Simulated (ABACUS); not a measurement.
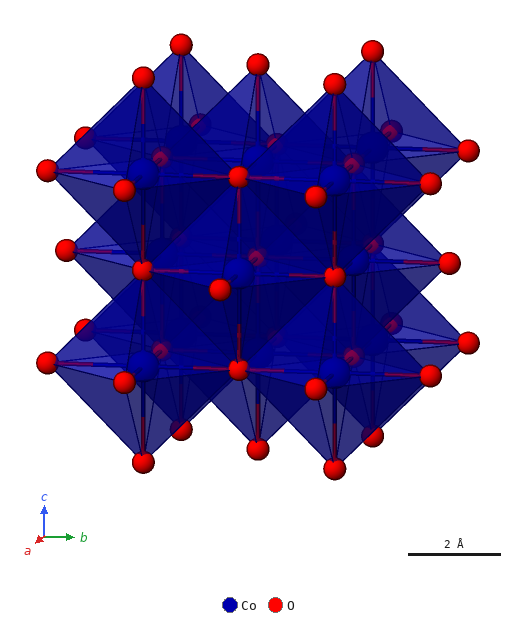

Figure 1. The structure as given in the input (polyhedral view of the cell 4 times as large as that of the calculation, set on its symmetry axes, seen slightly off an axis; polyhedra are completed across the faces of the cell).

Geometry relaxation of CoO (part 1 of 3)

- system: CoO (Fm-3m, 2 atoms in the cell)
- method: Kohn-Sham DFT of a periodic cell, r2SCAN, SG15 ONCV 1.2 PBE, spin-polarised (ABACUS 3.10.1)

The structure derives from an entry of the Crystallography Open Database.

Output
```
ABACUS v3.10.1

               Atomic-orbital Based Ab-initio Computation at UStc

 ------------------------------------------------------------------------------------

 READING GENERAL INFORMATION
                           global_out_dir = OUT.CoO/
                           global_in_card = INPUT
                               pseudo_dir = ./
                              orbital_dir = ./
                                    DSIZE = 4
                                    GSIZE = 1

 READING UNITCELL INFORMATION
                                    ntype = 2
                  lattice constant (Bohr) = 1.88973
              lattice constant (Angstrom) = 1

 READING ATOM TYPE 1
                               atom label = Co
                      L=0, number of zeta = 3
                      L=1, number of zeta = 2
                      L=2, number of zeta = 2
                      L=3, number of zeta = 1
             number of atom for this type = 1
               magnetization of element 1 = 2

 READING ATOM TYPE 2
                               atom label = O
                      L=0, number of zeta = 2
                      L=1, number of zeta = 2
                      L=2, number of zeta = 1
             number of atom for this type = 1
               magnetization of element 2 = 0

                        TOTAL ATOM NUMBER = 2
DIRECT COORDINATES
    atom                   x                   y                   z     mag                  vx                  vy                  vz
taud_Co1            0.0000000000        0.0000000000        0.0000000000  2.0000        0.0000000000        0.0000000000        0.0000000000
taud_O1            0.5000000000        0.5000000000        0.5000000000  0.0000        0.0000000000        0.0000000000        0.0000000000

                          Volume (Bohr^3) = 130.702
                             Volume (A^3) = 19.368

 Lattice vectors: (Cartesian coordinate: in unit of a_0)
                   +0             +2.1315             +2.1315
              +2.1315                  +0             +2.1315
              +2.1315             +2.1315                  +0
 Reciprocal vectors: (Cartesian coordinate: in unit of 2 pi/a_0)
            -0.234577           +0.234577           +0.234577
            +0.234577           -0.234577           +0.234577
            +0.234577           +0.234577           -0.234577
 The esolver type has been set to : ksdft_lcao

                PAO radial cut off (Bohr) = 10

 Read in pseudopotential file is Co_ONCV_PBE-1.2.upf
                     pseudopotential type = NC
          exchange-correlation functional = PBE
                 nonlocal core correction = 0
                        valence electrons = 17
                                     lmax = 2
                           number of zeta = 0
                     number of projectors = 6
                           L of projector = 0
                           L of projector = 0
                           L of projector = 1
                           L of projector = 1
                           L of projector = 2
                           L of projector = 2
 XC functional updated to : MGGA_X_R2SCAN+MGGA_C_R2SCAN
          exchange-correlation functional = MGGA_X_R2SCAN+MGGA_C_R2SCAN
                PAO radial cut off (Bohr) = 10

 Read in pseudopotential file is O_ONCV_PBE-1.2.upf
                     pseudopotential type = NC
          exchange-correlation functional = PBE
                 nonlocal core correction = 0
                        valence electrons = 6
                                     lmax = 1
                           number of zeta = 0
                     number of projectors = 4
                           L of projector = 0
                           L of projector = 0
                           L of projector = 1
                           L of projector = 1
 XC functional updated to : MGGA_X_R2SCAN+MGGA_C_R2SCAN
          exchange-correlation functional = MGGA_X_R2SCAN+MGGA_C_R2SCAN
     initial pseudo atomic orbital number = 0
 The readin total magnetization is 2

 SETUP THE ELECTRONS NUMBER
            electron number of element Co = 17
      total electron number of element Co = 17
             electron number of element O = 6
       total electron number of element O = 6
            AUTOSET number of electrons:  = 23
                           occupied bands = 12
                                   NLOCAL = 39
                                   NBANDS = 17
                                   NBANDS = 17
                                   NLOCAL = 39

%%%%%%%%%%%%%%%%%%%%%%%%%%%%%%%%%%%%%%%%%%%%%%%%%%%%%%%%%%%%%%%%%%%%%%%%%%%%%%%%%%%%%%%%%%%%%%%%%%%%%%%%%%
 Warning: the number of valence electrons in pseudopotential > 9 for Co: [Ar] 3d7 4s2
 Pseudopotentials with additional electrons can yield (more) accurate outcomes, but may be less efficient.
 If you're confident that your chosen pseudopotential is appropriate, you can safely ignore this warning.
%%%%%%%%%%%%%%%%%%%%%%%%%%%%%%%%%%%%%%%%%%%%%%%%%%%%%%%%%%%%%%%%%%%%%%%%%%%%%%%%%%%%%%%%%%%%%%%%%%%%%%%%%%

 SETUP THE PLANE WAVE BASIS
 energy cutoff for charge/potential (unit:Ry) = 400
            fft grid for charge/potential = [ 40, 40, 40 ]
                        fft grid division = [ 5, 5, 5 ]
        big fft grid for charge/potential = [ 8, 8, 8 ]
                                     nbxx = 128
                                     nrxx = 16000

 SETUP PLANE WAVES FOR CHARGE/POTENTIAL
                    number of plane waves = 17573
                         number of sticks = 889

 PARALLEL PW FOR CHARGE/POTENTIAL
     PROC   COLUMNS(POT)             PW
        1            222           4393
        2            222           4393
        3            223           4394
        4            222           4393
 --------------- sum -------------------
        4            889          17573
                            number of |g| = 217
                                  max |g| = 36.0972
                                  min |g| = 0.165079

----------- Double Check Mixing Parameters Begin ------------
mixing_type: broyden
mixing_beta: 0.4
mixing_gg0: 1
mixing_gg0_min: 0.1
mixing_beta_mag: 1.6
mixing_gg0_mag: 0
mixing_ndim: 8
----------- Double Check Mixing Parameters End ------------

 LATTICE VECTORS: (CARTESIAN COORDINATE: IN UNIT OF A0)
                   +0             +2.1315             +2.1315
              +2.1315                  +0             +2.1315
              +2.1315             +2.1315                  +0
                       right hand lattice = 1
                                   NORM_A = 3.0144
                                   NORM_B = 3.0144
                                   NORM_C = 3.0144
                           ALPHA (DEGREE) = 60
                           BETA  (DEGREE) = 60
                           GAMMA (DEGREE) = 60

 The lattice vectors have been changed (STRU_SIMPLE.cif)

(for optimal symmetric configuration:)
                             BRAVAIS TYPE = 3
                     BRAVAIS LATTICE NAME = 03. Cubic F (face-centered)
                                    ibrav = 3
                                    IBRAV = 3
                                  BRAVAIS = FACE CENTERED CUBIC
                       LATTICE CONSTANT A = 4.263
Original cell was already a primitive cell.
                        ROTATION MATRICES = 48
              PURE POINT GROUP OPERATIONS = 48
                   SPACE GROUP OPERATIONS = 48
                              POINT GROUP = O_h
               POINT GROUP IN SPACE GROUP = O_h

 SETUP K-POINTS
                                    nspin = 2
                   Input type of k points = Monkhorst-Pack(Gamma)
                                   nkstot = 512
                       right hand lattice = 1
(for reciprocal lattice: )
                             BRAVAIS TYPE = 2
                     BRAVAIS LATTICE NAME = 02. Cubic I (body-centered)
                                    ibrav = 2
                       right hand lattice = 1
(for k-lattice: )
                             BRAVAIS TYPE = 2
                     BRAVAIS LATTICE NAME = 02. Cubic I (body-centered)
                                    ibrav = 2
                       right hand lattice = 1
                        ROTATION MATRICES = 48
                               nkstot_ibz = 29
K-POINTS REDUCTION ACCORDING TO SYMMETRY
     IBZ    DIRECT_X    DIRECT_Y    DIRECT_Z  WEIGHT  ibz2bz
       1  0.00000000  0.00000000  0.00000000  0.0020       0
       2  0.12500000  0.12500000  0.12500000  0.0156       1
       3  0.25000000  0.25000000  0.25000000  0.0156       2
       4  0.37500000  0.37500000  0.37500000  0.0156       3
       5  0.50000000  0.50000000  0.50000000  0.0078       4
       6  0.12500000  0.12500000  0.00000000  0.0117       9
       7  0.25000000  0.25000000  0.12500000  0.0469      10
       8  0.37500000  0.37500000  0.25000000  0.0469      11
       9  0.50000000  0.50000000  0.37500000  0.0469      12
      10  0.50000000  0.37500000  0.37500000  0.0469      13
      11  0.37500000  0.25000000  0.25000000  0.0469      14
      12  0.12500000  0.12500000  0.25000000  0.0234      15
      13  0.25000000  0.25000000  0.00000000  0.0117      18
      14  0.37500000  0.37500000  0.12500000  0.0469      19
      15  0.50000000  0.50000000  0.25000000  0.0469      20
      16 -0.37500000  0.37500000  0.37500000  0.0469      21
      17  0.50000000  0.25000000  0.25000000  0.0234      22
      18  0.37500000  0.37500000  0.00000000  0.0117      27
      19  0.50000000  0.50000000  0.12500000  0.0469      28
      20 -0.25000000  0.37500000  0.37500000  0.0234      29
      21  0.50000000  0.50000000  0.00000000  0.0059      36
      22  0.37500000  0.25000000  0.12500000  0.0469      83
      23  0.50000000  0.37500000  0.25000000  0.0938      84
      24  0.50000000  0.37500000 -0.37500000  0.0469      85
      25  0.50000000  0.37500000  0.12500000  0.0469      92
      26  0.50000000  0.37500000 -0.25000000  0.0938      93
      27 -0.37500000  0.37500000  0.25000000  0.0469      94
      28 -0.12500000  0.50000000  0.37500000  0.0234     101
      29  0.50000000  0.25000000 -0.25000000  0.0117     166

                               nkstot now = 29
[... K-POINTS DIRECT COORDINATES: 29 rows ...]

           k-point number in this process = 29
       minimum distributed K point number = 29
[... stars of the k points ...]
                             nks(nspin=2) = 58
                          nkstot(nspin=2) = 58

[... K-POINTS CARTESIAN COORDINATES: 58 rows ...]

[... K-POINTS DIRECT COORDINATES: 58 rows ...]

 SETUP PLANE WAVES FOR WAVE FUNCTIONS
     energy cutoff for wavefunc (unit:Ry) = 100
              fft grid for wave functions = [ 40, 40, 40 ]
                    number of plane waves = 2975
                         number of sticks = 271

 PARALLEL PW FOR WAVE FUNCTIONS
     PROC   COLUMNS(POT)             PW
        1             67            744
        2             67            744
        3             69            744
        4             68            743
 --------------- sum -------------------
        4            271           2975

 SET NONLOCAL PSEUDOPOTENTIAL PROJECTORS
 SET NONLOCAL PSEUDOPOTENTIAL PROJECTORS
 max number of nonlocal projetors among all species is 6

 -------------------------------------------
 STEP OF RELAXATION : 1
 -------------------------------------------

 SETUP SEARCHING RADIUS FOR PROGRAM TO SEARCH ADJACENT ATOMS
                  longest orb rcut (Bohr) = 7
   longest nonlocal projector rcut (Bohr) = 2.22
                     search radius (Bohr) = 18.4
              searching radius is (Bohr)) = 18.4
         searching radius unit is (Bohr)) = 1.89
                         PeriodicBoundary = 1
                        Radius(unit:lat0) = 9.76
                                   glayer = [ 5, 5, 5 ]
                             glayer_minus = [ 4, 4, 4 ]

Find the coordinate range of the input atom(unit:lat0).
                                  min_tau = [ -17.1, -17.1, -17.1 ]
                                  max_tau = [ 19.2, 19.2, 19.2 ]
                                BoxNumber = [ 9, 9, 9 ]

 SETUP EXTENDED REAL SPACE GRID FOR GRID INTEGRATION
                          real space grid = [ 40, 40, 40 ]
                 big cell numbers in grid = [ 8, 8, 8 ]
             meshcell numbers in big cell = [ 5, 5, 5 ]
                        extended fft grid = [ 13, 13, 13 ]
                dimension of extened grid = [ 35, 35, 35 ]
                            UnitCellTotal = 125
              Atom number in sub-FFT-grid = 2
    Local orbitals number in sub-FFT-grid = 39
                                ParaV.nnr = 35548
                                 init_chg = atomic

 LCAO ALGORITHM --------------- ION=   1  ELEC=   1--------------------------------
          total magnetism (Bohr mag/cell) = 2.91053
       absolute magnetism (Bohr mag/cell) = 2.91076
                        nelec for spin up = 12.9553
                      nelec for spin down = 10.0447

 Density error is 0.0951199533219
----------------------------------------------------------
     Energy           Rydberg                 eV
----------------------------------------------------------
 E_KohnSham     -302.8181459986      -4120.0522433764
 E_Harris       -302.5780712798      -4116.7858592553
 E_Fermi        1.0303289205         14.0183441324
----------------------------------------------------------

 LCAO ALGORITHM --------------- ION=   1  ELEC=   2--------------------------------
          total magnetism (Bohr mag/cell) = 3.00008
       absolute magnetism (Bohr mag/cell) = 3.04787
                        nelec for spin up = 13
                      nelec for spin down = 9.99996

 Density error is 0.0442666396601
----------------------------------------------------------
     Energy           Rydberg                 eV
----------------------------------------------------------
 E_KohnSham     -302.8749866435      -4120.8256000260
 E_Harris       -302.0227430002      -4109.2302303925
 E_Fermi        1.0882370131         14.8062241522
----------------------------------------------------------

 LCAO ALGORITHM --------------- ION=   1  ELEC=   3--------------------------------
          total magnetism (Bohr mag/cell) = 2.99999
       absolute magnetism (Bohr mag/cell) = 3.03223
                        nelec for spin up = 13
                      nelec for spin down = 10

 Density error is 0.026004355669
----------------------------------------------------------
     Energy           Rydberg                 eV
```

The command was `OMP_NUM_THREADS=1 mpirun -np 4 abacus > log`.
